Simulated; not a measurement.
## Bands by layer and vacuum level of bilayer SnO

How far below the vacuum do the levels of bilayer SnO lie, and where along the normal do they sit?

Program: an electronic-structure code. Level of theory: DFT, PBEsol, plane-wave PAW, default files, scalar-relativistic, in the first sound run; inputs show where later runs differ. Results are calculated unless marked as measured.

## Step 1: The starting structure

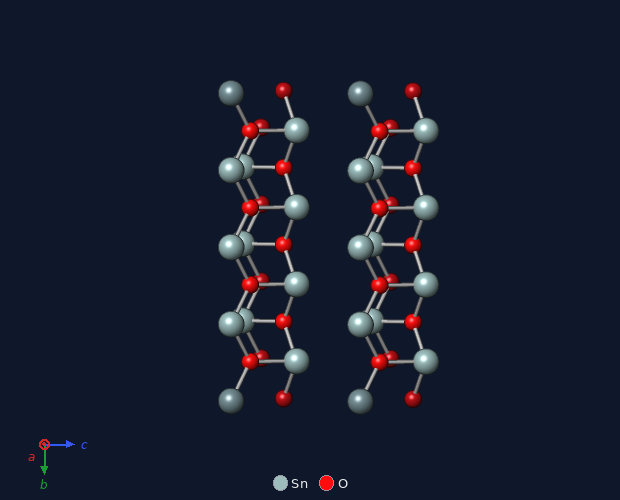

The cell as given, from the side, with the c axis across the page (tin teal, oxygen red). 1×3×1 cells are drawn. Some periodic images of atoms are drawn too.

The cell holds 8 atoms: 4 Sn and 4 O. Its edges and angles: a = 4.222 Å, b = 3.355 Å, c = 23.306 Å, α = 90.0°, β = 90.0°, γ = 90.0°. It derives from SnO. How the cell was made: sheets cut from a layered crystal; 2 sheets. Regions: L1, 1 atom (1 Sn); L2, 1 atom (1 O); L3, 1 atom (1 O); rest, 5 atoms (3 Sn and 2 O). Vacuum lies along c.

## Step 2: Relaxation

The cut or typed positions aren't at rest, and spectra shift with geometry, so the relaxation comes first. A dispersion term is on, which sets the spacing of the sheets.

Input file input.yaml:

```yaml
crystal:
  lattice:
    - [4.22197, 0.0, 0.0]
    - [0.0, 3.355005, 0.0]
    - [0.0, 0.0, 23.3058555691]
  atoms:
    - { symbol: Sn, position: [0.513144, 0.0, 0.678192462] }
    - { symbol: O, position: [0.236857, 0.5, 0.648207853] }
    - { symbol: O, position: [0.736857, 0.0, 0.595254739] }
    - { symbol: Sn, position: [0.013144, 0.5, 0.56527013] }
    - { symbol: Sn, position: [0.513144, 0.0, 0.43472987] }
    - { symbol: O, position: [0.236857, 0.5, 0.404745261] }
    - { symbol: O, position: [0.736857, 0.0, 0.351792147] }
    - { symbol: Sn, position: [0.013144, 0.5, 0.321807538] }
kpoints:
  mp_grid: { grid: [6, 6, 1] }
scf:
  occupations: { method: fermi_dirac, width: 0.02 }
  n_extra_bands: 8
hamiltonian:
  xc: pbesol
  pseudopotentials: { kind: paw }
  dispersion: d3bj
output:
  forces: true
  write_potential: true
  volumetric_format: []
relax:
  f_tol: 0.03
  max_steps: 45
```

Run with:

```bash
dft run input.yaml --threads 4 --pin off --max-ram 8192MiB --backend cpu --events-out ev --progress --plain --runs-dir out
```

Numbers of over 12 decimals in the logs are rounded to 6 here.

Output:

```text
scf.n_extra_bands = 8 over 40 filled bands (N_el = 80.0): the run solves 48 bands
Engine: dft, aarch64-unknown-linux-gnu
Pseudopotentials: kind: paw
Pseudopotential: Sn, paw, valence charge 14, recommended cutoff 420 eV (normal), Sn.paw
Pseudopotential: O, paw, valence charge 6, recommended cutoff 420 eV (normal), O.paw
Functional definition: PBEsol
  exchange = pbesol_x
  correlation = pbesol_c
Crystal: 8 atoms, lattice volume = 330.121 Å³
Basis set: ecut = 420 eV, 6393 PW (Γ), exchange–correlation on 60×48×320 points (8 copies of the dense FFT grid, shifted against one another)
Bands: 48, of which v1, the nominal top of the filled ones, is band 40 counted from 1 (39 counted from 0)
Symmetry: 4 space group operations
Space group: Pmn21 (ITA 31), of the structure as read, at distance tolerance 6.9e-5 Å
k-points: 16 of 36 (time reversal used)
Non-local potential: Sn, projectors of the file, l = 0: 2, l = 1: 2, l = 2: 2, l = 3: 2
Non-local potential: O, projectors of the file, l = 0: 2, l = 1: 2, l = 2: 1
PAW form: soft (Blöchl's): semilocal exchange-correlation on the pseudo side does not see the compensation charge
PAW frozen core: Sn, regenerated for the run's functional, and the local potential with it (the file was generated under x = pbe(κ = 0.804, μ = 0.219515), c = pbe(β = 0.066725))
PAW frozen core: O, regenerated for the run's functional, and the local potential with it (the file was generated under x = pbe(κ = 0.804, μ = 0.219515), c = pbe(β = 0.066725))
PAW one-centre angular grid: Sn, 590 points (default); XC on 64 Gauss nodes
PAW one-centre angular grid: O, 110 points (default); XC on 64 Gauss nodes
Initial density: superposition of atomic densities (neutral atoms: chi_scale 0, normalization atom), corrected by the library's trained network
Initial wavefunctions: pseudopotential atomic-orbital guess
Functional: x = pbesol(κ = 0.804, μ = 0.123457), c = pbesol(β = 0.046)
SCF iter   1: F=—  HF=-26043.092346 eV  |F-HF|=—  |Δ(HF+E_count)|=         —  Δρ=1.00e-2  dr2=3.87e-1  ethr=1.77e-3  ⟨swp⟩=7.1  Hψ=3161  notcnv=0
preconditioner: auto → Resta (q_TF=auto, 2.154 Å⁻¹)  ε∞=2.1  [insulator: Δε(μ)=2.007 eV  Ē_g=17.299 eV  σ=0.020 eV  W_gap=1.00  n_scr=50 (ndim 8)  ℏωp=18.3 eV  f_vac=0.504  D(μ)=0.00/eV (n_scr^D=0)  ε∞_Penn≈2.1  vacuum switching on, ρ_ref=2.2e-2 e/Å³]
SCF iter   2: F=—  HF=-26043.050780 eV  |F-HF|=—  |Δ(HF+E_count)|=   4.16e-2  Δρ=7.05e-3  dr2=1.65e-1  ethr=4.84e-4  ⟨swp⟩=2.9  Hψ=1329  notcnv=0  defer=58
SCF iter   3: F=—  HF=-26043.016326 eV  |F-HF|=—  |Δ(HF+E_count)|=   3.45e-2  Δρ=9.08e-4  dr2=1.58e-3  ethr=2.06e-4  ⟨swp⟩=2.1  Hψ=1029  notcnv=0  defer=58
SCF iter   4: F=—  HF=-26043.016602 eV  |F-HF|=—  |Δ(HF+E_count)|=   2.77e-4  Δρ=2.56e-4  dr2=4.02e-4  ethr=1.97e-6  ⟨swp⟩=2.0  Hψ=1474  notcnv=0  defer=58
SCF iter   5: F=—  HF=-26043.016584 eV  |F-HF|=—  |Δ(HF+E_count)|=   1.78e-5  Δρ=1.18e-4  dr2=4.56e-5  ethr=5.02e-7  ⟨swp⟩=2.0  Hψ=943  notcnv=0  defer=58
SCF iter   6: F=—  HF=-26043.016605 eV  |F-HF|=—  |Δ(HF+E_count)|=   2.06e-5  Δρ=1.01e-4  dr2=3.76e-5  ethr=2.81e-8  ⟨swp⟩=12.9  Hψ=7696  notcnv=0
SCF iter   7: F=-26043.016599 eV  HF=-26043.016600 eV  |F-HF|=9.30e-7  |Δ(HF+E_count)|=   5.47e-6  Δρ=2.27e-5  dr2=1.64e-6  ethr=2.81e-8  ⟨swp⟩=10.5  Hψ=6417  notcnv=0
SCF 1 converged in 7 iterations: F = -26043.016599 eV  dr2 = 1.64e-6
  greatest PAW one-centre occupation: 0.993 electrons in one spin orbital (limit 2), on the Sn atom at site 4 (counted from 0), in its partial waves of l = 2
relax step   1: F+E_penalty+E_count = -26043.01659862 eV  Δ(F+E_penalty+E_count) = +0.000e0 eV  max|allowed force component| = 5.798e-1 eV/Å  Δτ_max = 0.0000 Å  (7 SCF iters, dr2 threshold 2.25e-5 eV, accepted)
Initial density: handed on by an earlier stage of this run
Initial wavefunctions: those handed on with the density
iter 1 solved again at ethr=4.26e-4 eV; its pass at ethr=3.10e-3 eV (dr2=3.41e-1 eV) is discarded
SCF iter   1: F=—  HF=-26043.181377 eV  |F-HF|=—  |Δ(HF+E_count)|=         —  Δρ=1.17e-2  dr2=3.41e-1  ethr=4.26e-4  ⟨swp⟩=1.0  Hψ=3313  notcnv=0  defer=52
preconditioner: auto → Resta (q_TF=auto, 2.154 Å⁻¹)  ε∞=2.1  [insulator: Δε(μ)=1.998 eV  Ē_g=17.584 eV  σ=0.020 eV  W_gap=1.00  n_scr=50 (ndim 8)  ℏωp=18.3 eV  f_vac=0.520  D(μ)=0.00/eV (n_scr^D=0)  ε∞_Penn≈2.1  vacuum switching on, ρ_ref=2.2e-2 e/Å³]
SCF iter   2: F=—  HF=-26043.090811 eV  |F-HF|=—  |Δ(HF+E_count)|=   9.06e-2  Δρ=5.81e-3  dr2=6.78e-2  ethr=4.26e-4  ⟨swp⟩=2.0  Hψ=1024  notcnv=0  defer=52
SCF iter   3: F=—  HF=-26043.083581 eV  |F-HF|=—  |Δ(HF+E_count)|=   7.23e-3  Δρ=3.32e-3  dr2=3.44e-2  ethr=8.48e-5  ⟨swp⟩=2.9  Hψ=1140  notcnv=0  defer=54
SCF iter   4: F=—  HF=-26043.077176 eV  |F-HF|=—  |Δ(HF+E_count)|=   6.41e-3  Δρ=8.75e-4  dr2=1.56e-3  ethr=4.31e-5  ⟨swp⟩=2.2  Hψ=1074  notcnv=0  defer=54
SCF iter   5: F=—  HF=-26043.077225 eV  |F-HF|=—  |Δ(HF+E_count)|=   4.91e-5  Δρ=2.70e-4  dr2=5.02e-4  ethr=1.95e-6  ⟨swp⟩=2.0  Hψ=1060  notcnv=0  defer=54
SCF iter   6: F=—  HF=-26043.077166 eV  |F-HF|=—  |Δ(HF+E_count)|=   5.92e-5  Δρ=9.93e-5  dr2=2.62e-5  ethr=6.28e-7  ⟨swp⟩=2.0  Hψ=929  notcnv=0  defer=54
SCF iter   7: F=-26043.077168 eV  HF=-26043.077170 eV  |F-HF|=1.53e-6  |Δ(HF+E_count)|=   4.26e-6  Δρ=4.80e-5  dr2=6.11e-6  ethr=2.63e-8  ⟨swp⟩=12.6  Hψ=7512  notcnv=0
SCF 2 converged in 7 iterations: F = -26043.077168 eV  dr2 = 6.11e-6
relax step   2: F+E_penalty+E_count = -26043.07716839 eV  Δ(F+E_penalty+E_count) = -6.057e-2 eV  max|allowed force component| = 1.893e-1 eV/Å  Δτ_max = 0.1920 Å  (7 SCF iters, dr2 threshold 2.10e-5 eV, accepted)
SCF iter   1: F=—  HF=-26043.085578 eV  |F-HF|=—  |Δ(HF+E_count)|=         —  Δρ=1.58e-3  dr2=7.40e-3  ethr=6.48e-5  ⟨swp⟩=4.2  Hψ=1832  notcnv=0  defer=52
preconditioner: auto → Resta (q_TF=auto, 2.154 Å⁻¹)  ε∞=2.1  [insulator: Δε(μ)=1.954 eV  Ē_g=17.551 eV  σ=0.020 eV  W_gap=1.00  n_scr=50 (ndim 8)  ℏωp=18.3 eV  f_vac=0.520  D(μ)=0.00/eV (n_scr^D=0)  ε∞_Penn≈2.1  vacuum switching on, ρ_ref=2.2e-2 e/Å³]
SCF iter   2: F=—  HF=-26043.083669 eV  |F-HF|=—  |Δ(HF+E_count)|=   1.91e-3  Δρ=7.95e-4  dr2=1.40e-3  ethr=9.25e-6  ⟨swp⟩=2.0  Hψ=1137  notcnv=0  defer=52
SCF iter   3: F=—  HF=-26043.083406 eV  |F-HF|=—  |Δ(HF+E_count)|=   2.63e-4  Δρ=4.40e-4  dr2=6.04e-4  ethr=1.75e-6  ⟨swp⟩=2.0  Hψ=1032  notcnv=0  defer=52
SCF iter   4: F=—  HF=-26043.083299 eV  |F-HF|=—  |Δ(HF+E_count)|=   1.07e-4  Δρ=1.23e-4  dr2=3.69e-5  ethr=7.55e-7  ⟨swp⟩=2.0  Hψ=981  notcnv=0  defer=52
SCF iter   5: F=—  HF=-26043.083298 eV  |F-HF|=—  |Δ(HF+E_count)|=   1.85e-6  Δρ=3.81e-5  dr2=6.01e-6  ethr=4.62e-8  ⟨swp⟩=2.0  Hψ=983  notcnv=0  defer=52
SCF iter   6: F=-26043.083297 eV  HF=-26043.083297 eV  |F-HF|=4.41e-7  |Δ(HF+E_count)|=   6.02e-8  Δρ=1.74e-5  dr2=8.44e-7  ethr=2.80e-9  ⟨swp⟩=11.6  Hψ=6228  notcnv=0
SCF 3 converged in 6 iterations: F = -26043.083297 eV  dr2 = 8.44e-7
relax step   3: F+E_penalty+E_count = -26043.08329701 eV  Δ(F+E_penalty+E_count) = -6.129e-3 eV  max|allowed force component| = 1.100e-1 eV/Å  Δτ_max = 0.0287 Å  (6 SCF iters, dr2 threshold 2.24e-6 eV, accepted)
[...]
relax step   4: F+E_penalty+E_count = -26043.09106460 eV  Δ(F+E_penalty+E_count) = -7.768e-3 eV  max|allowed force component| = 3.660e-2 eV/Å  Δτ_max = 0.0487 Å  (6 SCF iters, dr2 threshold 1.29e-6 eV, accepted)
SCF iter   1: F=—  HF=-26043.091965 eV  |F-HF|=—  |Δ(HF+E_count)|=         —  Δρ=8.01e-4  dr2=1.63e-3  ethr=2.94e-5  ⟨swp⟩=3.3  Hψ=1535  notcnv=0  defer=52
preconditioner: auto → Resta (q_TF=auto, 2.154 Å⁻¹)  ε∞=2.1  [insulator: Δε(μ)=1.958 eV  Ē_g=17.563 eV  σ=0.020 eV  W_gap=1.00  n_scr=50 (ndim 8)  ℏωp=18.3 eV  f_vac=0.519  D(μ)=0.00/eV (n_scr^D=0)  ε∞_Penn≈2.1  vacuum switching on, ρ_ref=2.2e-2 e/Å³]
SCF iter   2: F=—  HF=-26043.091564 eV  |F-HF|=—  |Δ(HF+E_count)|=   4.02e-4  Δρ=3.89e-4  dr2=3.09e-4  ethr=2.04e-6  ⟨swp⟩=2.0  Hψ=1023  notcnv=0  defer=52
SCF iter   3: F=—  HF=-26043.091517 eV  |F-HF|=—  |Δ(HF+E_count)|=   4.69e-5  Δρ=1.68e-4  dr2=1.06e-4  ethr=3.86e-7  ⟨swp⟩=2.1  Hψ=1017  notcnv=0  defer=52
SCF iter   4: F=—  HF=-26043.091498 eV  |F-HF|=—  |Δ(HF+E_count)|=   1.83e-5  Δρ=5.84e-5  dr2=7.70e-6  ethr=1.33e-7  ⟨swp⟩=2.0  Hψ=977  notcnv=0  defer=52
SCF iter   5: F=—  HF=-26043.091518 eV  |F-HF|=—  |Δ(HF+E_count)|=   1.99e-5  Δρ=2.48e-5  dr2=2.66e-6  ethr=9.62e-9  ⟨swp⟩=2.0  Hψ=987  notcnv=0  defer=52
SCF iter   6: F=—  HF=-26043.091518 eV  |F-HF|=—  |Δ(HF+E_count)|=   3.31e-7  Δρ=6.14e-6  dr2=1.10e-7  ethr=3.32e-9  ⟨swp⟩=2.0  Hψ=921  notcnv=0  defer=52
SCF iter   7: F=-26043.091518 eV  HF=-26043.091518 eV  |F-HF|=3.71e-8  |Δ(HF+E_count)|=   2.87e-8  Δρ=4.22e-6  dr2=5.16e-8  ethr=1.25e-10  ⟨swp⟩=10.5  Hψ=5427  notcnv=0
SCF 5 converged in 7 iterations: F = -26043.091518 eV  dr2 = 5.16e-8
relax step   5: F+E_penalty+E_count = -26043.09151800 eV  Δ(F+E_penalty+E_count) = -4.534e-4 eV  max|allowed force component| = 1.003e-2 eV/Å  Δτ_max = 0.0117 Å  (7 SCF iters, accepted)
NSCF: frozen V_eff on 16 k-points
the band table was solved once a step of the walk had ended and its energy, with any forces and stress, was formed, with the checks that follow a solve (4107 applications of the Hamiltonian). They found nothing against the state; the energy, forces and stress were not computed again (output.eigenvalues in the input reference)
WARN: The output density's exchange-correlation potential varies sharply where the density is thin. Do not read a vacuum level from v_tot or v_xc, or from such a field of the output density. On a cell that repeats whose density bears no net charge and no dipole along the vacuum's axis use v_es (v_loc + v_h of the components); under efield.dipole_correction with no amplitude use v_es + v_field, which holds any externa [...]
SCF converged after 7 iterations
Free energy (F): -26043.091518 eV
Harris-Foulkes:  -26043.091518 eV  (|F-HF|=3.71e-8)
Internal energy: -26043.091518 eV  (E = F + TS)
E sigma→0 (E₀):  -26043.091518 eV
Fermi energy:    1.866753 eV
--- Per-component energies (eV) ---
  E_band       = -1015.015317
  E_kinetic    = 1443.659642
  E_local      = -56353.833378  (includes V_loc(G=0)·N_el)
  E_nonlocal   = 72.377476
  E_hartree    = 28070.214722
  E_xc         = -1806.734992
  E_vxc        = -758.898613  (∫ρ·V_xc dr)
  E_paw        = -16868.299410  (= ΣΔE_a)
  E_vpaw       = -1558.775080  (= ΣTr[D̂ρ^β])
  E_aug_tail   = 0.009652  (compensation charges beyond the density's cutoff)
  E_ewald      = 19399.447829
  E_disp       = -1.213570  (pairwise vdW)
  E_core_change = 1.280511  (= ΣΔE_core)
  E_smearing   = -0.000000  (= −TS)
  E_closure    = 0.000000  (closes the sum)
  Σ components = -26043.091518   (vs F -26043.091518, Δ=0.00e0)
--- Forces (eV/Å), atoms counted from 1 ---
  atom   1  Sn    -0.00462307     0.00000000     0.00071826
  atom   2  O      0.00540967     0.00000000     0.00650371
  atom   3  O      0.00796766    -0.00000000     0.00152049
  atom   4  Sn    -0.00876475     0.00000000    -0.01003097
  atom   5  Sn    -0.00876475     0.00000000     0.01003097
  atom   6  O      0.00796766    -0.00000000    -0.00152049
  atom   7  O      0.00540967     0.00000000    -0.00650371
  atom   8  Sn    -0.00462307     0.00000000    -0.00071826
  max |Σ_I F_I| component: 2.10e-5 eV/Å
--- Band table (eV; the first three rows and the last of 16) ---
  k-point 0: bands = [... 36 lower, -1.0539, -0.8279, -0.0770, 0.8482, 3.3527, 4.1613, 4.1738, 4.6368, ... 4 higher]
  k-point 1: bands = [... 36 lower, -1.1386, -0.7357, -0.0227, 0.8971, 3.9894, 4.4557, 4.5551, 4.8174, ... 4 higher]
  k-point 2: bands = [... 36 lower, -1.0244, -0.2434, 0.1086, 0.7190, 2.8569, 3.8914, 4.5247, 4.9932, ... 4 higher]
  k-point 15: bands = [... 36 lower, 0.0959, 0.0959, 0.5426, 0.5426, 2.9037, 2.9037, 3.9701, 3.9701, ... 4 higher]
--- Relaxed structure (5 steps of the walk, 5 accepted, 0 SCFs on fresh bases) ---
  F+E_penalty+E_count = -26043.09151800 eV   max|allowed force component| = 1.003e-2 eV/Å
  atoms:
    - { symbol: Sn, position: [0.507190, 0.0, 0.669921] }
    - { symbol: O, position: [0.242132, 0.5, 0.639162] }
    - { symbol: O, position: [0.744357, 0.0, 0.590441] }
    - { symbol: Sn, position: [0.00632233, 0.5, 0.559108] }
    - { symbol: Sn, position: [0.506322, 0.0, 0.440892] }
    - { symbol: O, position: [0.244357, 0.5, 0.409559] }
    - { symbol: O, position: [0.742132, 0.0, 0.360838] }
    - { symbol: Sn, position: [0.00719015, 0.5, 0.330079] }
```

Wall time 27 s (4 threads of Arm Neoverse V2, shared host); peak memory 0.73 GiB; 1.7 min of CPU time.

Relaxation path:

```csv
step,energy less that of the first step (eV),largest force component (eV/Å)
1,0.0000,0.5798
2,-0.0606,0.1893
3,-0.0667,0.1100
4,-0.0745,0.0366
5,-0.0749,0.0100
```

The run keeps the 4 symmetry operations that it works with, so distortions that break them were not tested.

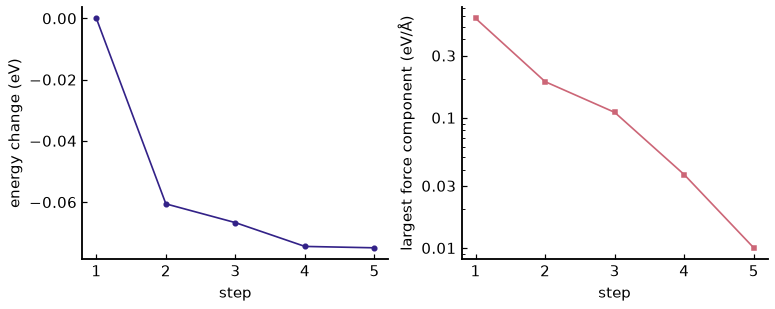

Energy and largest force along the relaxation.

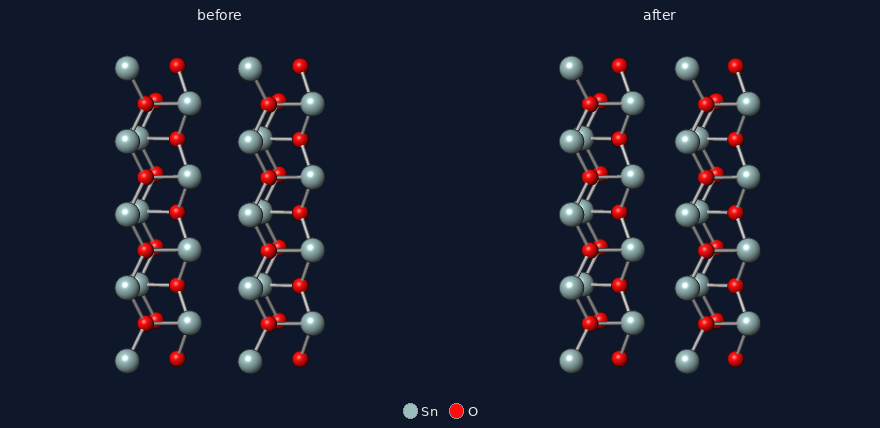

The structure before and after the relaxation, drawn at the same scale.

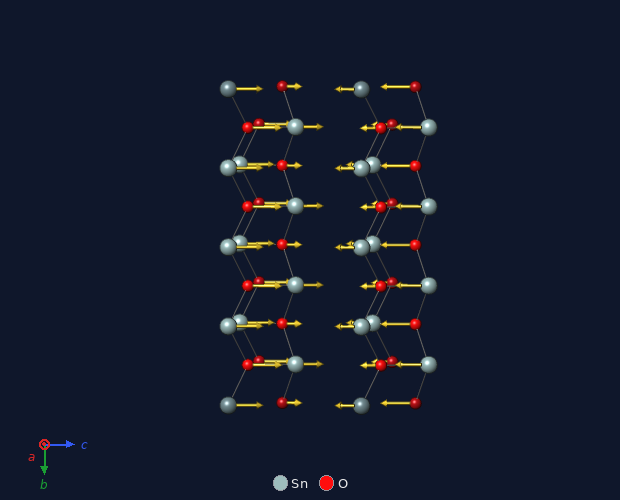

Displacements in the relaxation, exaggerated; the longest in the cell stands for 0.21 Å. 1×3×1 cells are drawn. Some periodic images of atoms are drawn too.

The atoms that moved most (Å):

```csv
atom,dx,dy,dz,length
O7,0.022,0.000,0.211,0.212
O2,0.022,0.000,-0.211,0.212
Sn8,-0.025,0.000,0.193,0.194
Sn1,-0.025,0.000,-0.193,0.194
Sn4,-0.029,0.000,-0.144,0.146
Sn5,-0.029,0.000,0.144,0.146
O3,0.032,0.000,-0.112,0.117
O6,0.032,0.000,0.112,0.117
```

A gap read on the k-mesh alone can miss the band edges.

This step gave:

```yaml
free_energy: -26043.0915 eV
fermi_energy: 1.867 eV
symmetry_operations: 4
gap_on_the_k_mesh: 1.960 eV
ionisation_potential_upper_face: 5.003 eV
upper_vacuum_level_less_the_lowest_empty_level_kohn_sham_affinity: 3.043 eV
ionisation_potential_lower_face: 5.003 eV
```

The relaxation ends 9.4 meV an atom lower, with a largest force component of 0.010 eV/Å.

(Continued in part 2 of 4.)

[Logs are printed without paths, hosts, clocks, repeated set-up lines and the standing remarks that a program may print on its own settings, such as how far it seeks lower states.]

[Hosts, paths, dates, database ids (printed as entryN), source tags and the programs' standing remarks are cut or masked in the printed files.]

[Maps of the electrostatic potential energy from the program leave out the sawtooth potential of an applied field or a dipole correction, so their vacuum need not be flat; work functions include it.]
